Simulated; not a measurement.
# Charge state 0 of Zn_i (4-fold void) in ZnSe (F-43m), part 2 of 2

How does the lattice of ZnSe (F-43m) respond to Zn_i (4-fold void) at charge 0, and which states lie at the filling edge? The model is a cell of 54 host atoms with 1 Zn put in.

Plane-wave PAW DFT, r2SCAN; relaxation and single points of a defect supercell.

So far: Set-up; Relaxation, r2SCAN.

### 3. Single point

Level of this step: plane-wave PAW DFT, r2SCAN; single point of a neutral defect supercell on the structure relaxed with r2SCAN; PAW set soft_1.

The relaxed structure is kept and the sampling changed to a 2×2×2 shifted mesh. This run also reports how far each state near the gap is spread.

The sampling is now a 2×2×2 shifted mesh.

Input file q0.point/input.yaml:

```yaml
crystal:
  checkpoint: "../q0.relax.run"
  host: checkpoint
basis:
  ecutwfc: 500
  xc_grid: 2
hamiltonian:
  xc: r2scan
  pseudopotentials: { kind: paw, paw: { folder: soft_1 } }
kpoints:
  mp_grid: { grid: [2, 2, 2], shift: [0.5, 0.5, 0.5] }
scf:
  occupations: { method: fermi_dirac, width: 0.01 }
  max_iter: 60
output:
  forces: true
  eigenvalues: true
  charged_corrections:
    epsilon: 7.48
    static_epsilon: 10.54
    defect_position: [0.166667, 0.833333, 0.833333]
  eigenstates: { localisation: true }
  populations: true
  band_densities: [{ bands: [v1, v1] }, { bands: [c1, c1] }]
  write_density: true
  write_potential: true
  volumetric_format: npy
  elf: true
checkpoint:
  read: "../q0.relax.run"
  write: "../q0.point.run"
  compress: false
  write_wavefunctions: false
  write_every: 100000
```

Command:

```console
dft run input.yaml --threads 5 --pin off --max-ram 37683MiB --backend cuda --events-out ev --progress --plain --runs-dir out
```

Numbers of over 12 decimals in the logs are rounded to 6 here.

The program printed:

```text
[...]
crystal.checkpoint: the structure is that of <dir>, a `relax` run, at its step 8: its result, under r2scan at a charge of 0 e; 55 atoms read, 0 with a starting moment; crystal.structure_sha256 for this input is
[...]
GPU FFT provider: cuFFT
GPU libraries: cuBLAS 13.8.2, cuFFT 12.4.0, cuSOLVER 12.3.4
Crystal: 55 atoms, lattice volume = 1227.092 Å³
Basis set: ecut = 500 eV, 30923 PW (Γ), exchange–correlation on 180×180×180 points (8 copies of the dense FFT grid, shifted against one another)
Bands: 461, of which v1, the nominal top of the filled ones, is band 384 counted from 1 (383 counted from 0)
Symmetry: 1 space group operations
[...]
k-points: 4 of 8 (time reversal used)
[...]
Stability of the state it starts from, as read at its close in the unpolarized treatment: not read negative (Ritz values of 1 − χ₀K, real part plus size of imaginary part, from 0.97 to 1.2, by its mixing steps under no symmetry)
[...]
GPU buffer pool allocated for 729000 grid points (all kernels)
[...]
SCF iter   9: F=-241070.822172 eV  HF=-241070.822172 eV  |F-HF|=2.21e-8  |Δ(HF+E_count)|=   3.84e-7  Δρ=1.60e-6  dr2=3.19e-8  dr2_τ=5.87e-10  ethr=1.30e-11  ⟨swp⟩=7.0  Hψ=12166  notcnv=0
SCF 1 converged in 9 iterations: F = -241070.822172 eV  dr2 = 3.19e-8
[...]
SCF converged after 9 iterations
Free energy (F): -241070.822172 eV
[...]
Internal energy: -241070.822170 eV  (E = F + TS)
E sigma→0 (E₀):  -241070.822171 eV
Entropy (-TS):   -0.000002 eV (-0.000 meV/atom)
Fermi energy:    8.792496 eV
[...]
--- Forces (eV/Å), atoms counted from 1 ---
  atom   1  Zn    -0.03346965    -0.02607580    -0.02510309
  atom   2  Se     0.03819900     0.03693055     0.03516844
  [... 3 atoms left out ...]
  atom   6  Se     0.23834232    -0.19476929     0.22611267
  [... 6 atoms left out ...]
  atom  13  Zn    -0.05153495    -0.05205263     0.02760949
  atom  14  Se     0.23463087     0.23685074    -0.19345394
  [... 3 atoms left out ...]
  atom  18  Se    -0.08795121    -0.08382922    -0.08640239
  [... 4 atoms left out ...]
  atom  23  Zn    -0.02673128    -0.02660667    -0.03277129
  [... 7 atoms left out ...]
  atom  31  Zn    -0.02545838    -0.03165510    -0.02623871
  [... 3 atoms left out ...]
  atom  35  Zn     0.02614044    -0.05290715    -0.05278523
  atom  36  Se    -0.19313570     0.23200362     0.23962144
  [... 18 atoms left out ...]
  atom  55  Zn    -0.07922001    -0.08247803    -0.08129435
  max |Σ_I F_I| component: 2.21e-4 eV/Å
--- Band table (eV) ---
[...]
[... further k-points left out ...]
--- Löwdin populations: 55 sites ---
  site symbol       q [e]
     0     Zn     10.7410
     1     Se     17.1078
  [... 3 atoms left out ...]
     5     Se     17.0810
  [... 6 atoms left out ...]
    12     Zn     10.7201
    13     Se     17.0810
  [... 3 atoms left out ...]
    17     Se     17.1094
  [... 4 atoms left out ...]
    22     Zn     10.7410
  [... 7 atoms left out ...]
    30     Zn     10.7410
  [... 3 atoms left out ...]
    34     Zn     10.7201
    35     Se     17.0809
  [... 18 atoms left out ...]
    54     Zn     11.5081
  spilling = 0.006933 (of n_electrons = 768.000000)
--- Band densities, each state counted as filled ---
  window                                       electrons  max residual (eV)  cut levels
  bands: [v1, v1]                               2.000000             1.0e-9           0
  bands: [c1, c1]                               2.000000             2.8e-5           0
```

Run time: 13 s. Hardware: 1 × NVIDIA H100 80GB HBM3 with 5 threads of AMD EPYC 7R13 (Zen 3), shared host; peak memory 2.9 GiB; 46 s of CPU time.

The column dr2 measures how far the density is from self-consistency, as an energy; F and HF (Harris–Foulkes) agree once it is small.

Under r2SCAN at a 2×2×2 shifted mesh the largest force component on this structure is 0.24 eV/Å, so it isn't at rest in these settings.

From eigenstates.tsv, first k-point; energies on the run's zero. The participation number counts the atoms that a state is spread over, of 55; bands count from 0.

```tsv
spin	band	energy (eV)	occupation	participation	largest share on	share
both	378	5.736	2.00	35.6	Se10	0.05
both	379	5.930	2.00	43.0	Se36	0.04
both	380	5.930	2.00	43.0	Se14	0.03
both	381	6.346	2.00	41.4	Se36	0.04
both	382	6.346	2.00	41.4	Se14	0.04
both	383	8.142	2.00	9.9	Zn55	0.25
both	384	8.903	0.00	50.1	Zn55	0.03
both	385	9.536	0.00	48.4	Zn17	0.04
both	386	9.651	0.00	47.3	Zn17	0.05
both	387	9.740	0.00	23.6	Zn31	0.11
both	388	9.740	0.00	23.6	Zn23	0.09
```

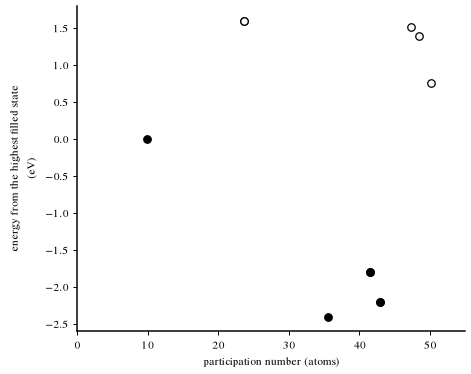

States next to the filling edge at the first k-point: energy against spread. Filled marks are occupied, open marks empty.

Under r2SCAN at the first k-point of a 2×2×2 shifted mesh, the highest filled state is spread over 10 of 55 atoms, and the lowest empty one, 0.76 eV above it, is spread over 50 of 55 atoms.

Valence electrons by atom (Löwdin), nearest atoms first, with the excess over far atoms of the same element, which can also hold differences between inequivalent host sites (the log counts sites from 0):

```tsv
atom	distance from the centre (Å)	electrons	excess
Zn55	0.22	11.508	0.797
Se18	2.44	17.109	0.001
Se14	2.67	17.081	-0.027
Se36	2.67	17.081	-0.027
Se6	2.68	17.081	-0.027
Zn31	2.80	10.741	0.029
Zn1	2.81	10.741	0.029
Zn23	2.81	10.741	0.029
```

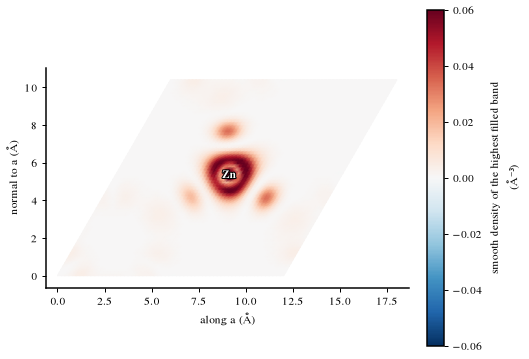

Smooth density of the highest filled band in the ac plane at fractional y = 0.833, through the centre, with atoms of Zn within 0.45 Å of it.

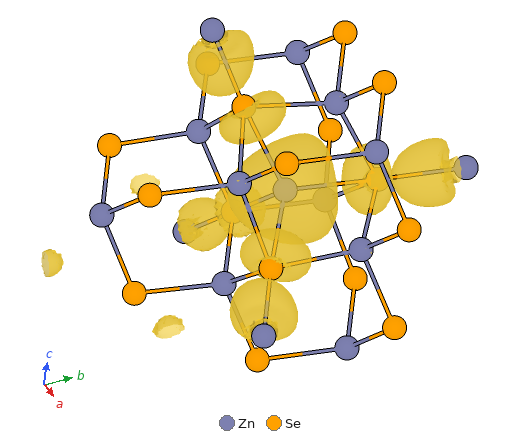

Surfaces of smooth density of the highest filled band = ±0.017 Å⁻³, which hold about 50 % of the integral of its size. The two colours are the two signs. Atoms within 5.5 Å of the centre are drawn.

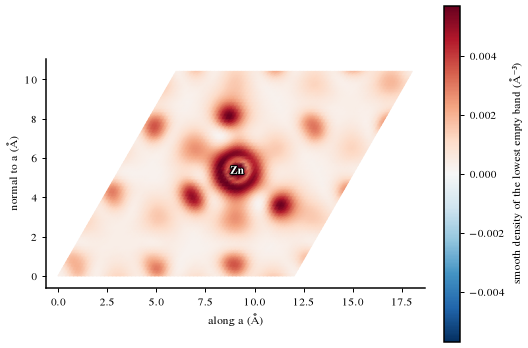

Smooth density of the lowest empty band in the ac plane at fractional y = 0.833, through the centre, with atoms of Zn within 0.45 Å of it.

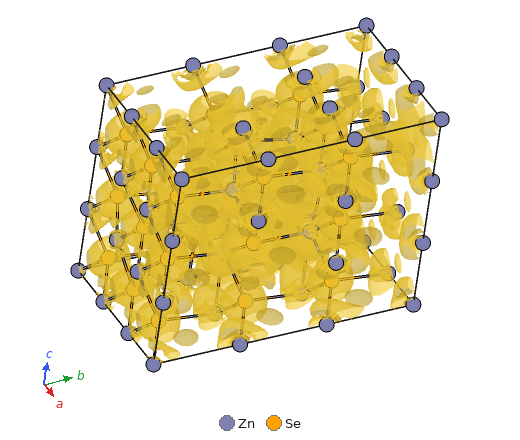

Surfaces of smooth density of the lowest empty band = ±0.0025 Å⁻³, which hold about 50 % of the integral of its size. The two colours are the two signs. Bonds to atoms that aren't drawn are left out.

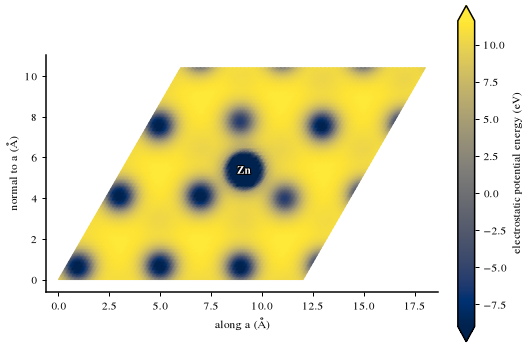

Electrostatic potential energy in the ac plane at fractional y = 0.833, through the centre, with atoms of Zn within 0.45 Å of it. With pseudopotentials it is smooth inside the atoms' cores, unlike the true potential.

From the caveats of place-levels on the r2SCAN run of this state at a 2×2×2 shifted mesh, each cut to its opening words:

- charge 0: a band-filling correction moves a carrier to the host's band edge, which changes its energy by -0.089 eV
- charge 0: its alignment with the host at atomic sites is doubtful: the mean over the far sites moves by +0.0651 eV from their farther parts to their nearer, more than [...]

### 4. Summary of results

* charge: 0
* total moment: none, the run has no spin polarisation
* energy gained in the first finished relaxation of this state as set up: 0.88 eV, from the start as set up
* largest displacement from the places given at the start: 0.22 Å
* neighbours of Zn55: Se 2.61, Se 2.61, Se 2.61, Se 2.66, Zn 2.68, Zn 2.68, Zn 2.69 Å
* highest filled state at the first k-point: spread over 10 of 55 atoms
* lowest empty state at the first k-point: 0.76 eV above it, spread over 50 of 55 atoms

In words: At charge 0 the cell relaxes by 0.88 eV from its start (a figure that depends in part on that start) in its first finished relaxation; after the last one (r2SCAN) atoms stand up to 0.22 Å from the places given at the start; at the first k-point the highest filled state is spread over 10 of 55 atoms and the lowest empty one lies 0.76 eV above it. place-levels (r2SCAN) holds charge 0 at 0 μB (lowest) and 2 μB (0.73 eV over the lowest), and puts (+1/0) at 2.01 eV (with band filling) (no change of the lowest state) and (0/−1) at 1.86 eV (with band filling) (no change of the lowest state) above the valence top, with a gap of 1.86 eV. The energy fell by 0.876 eV from the randomly displaced start; against the sites as typed, Se36 ends farthest off, by 0.22 Å, once the mean shift is taken out. Under r2SCAN at a 2×2×2 shifted mesh, the place-levels run that reads this state adds a band-filling term of -0.09 eV, which it does where it finds carriers beyond a band edge of the host. What this leaves open: r2SCAN makes the gap too small and tends to spread out bound carriers; force components of up to 0.24 eV/Å remain in a run at the final settings.

[Logs are printed without paths, hosts, clocks, repeated set-up lines and the standing remarks that a program may print on its own settings, such as how far it seeks lower states.]

[Hosts, paths, dates, database ids (printed as entryN), source tags and the programs' standing remarks are cut or masked in the printed files.]

[A defect's name tells the site on which it was built; relaxed atoms can leave that site.]

[For some hosts the program warned that the k-mesh of the response run may be too coarse for force constants and the static dielectric constant; such warnings are not shown here.]
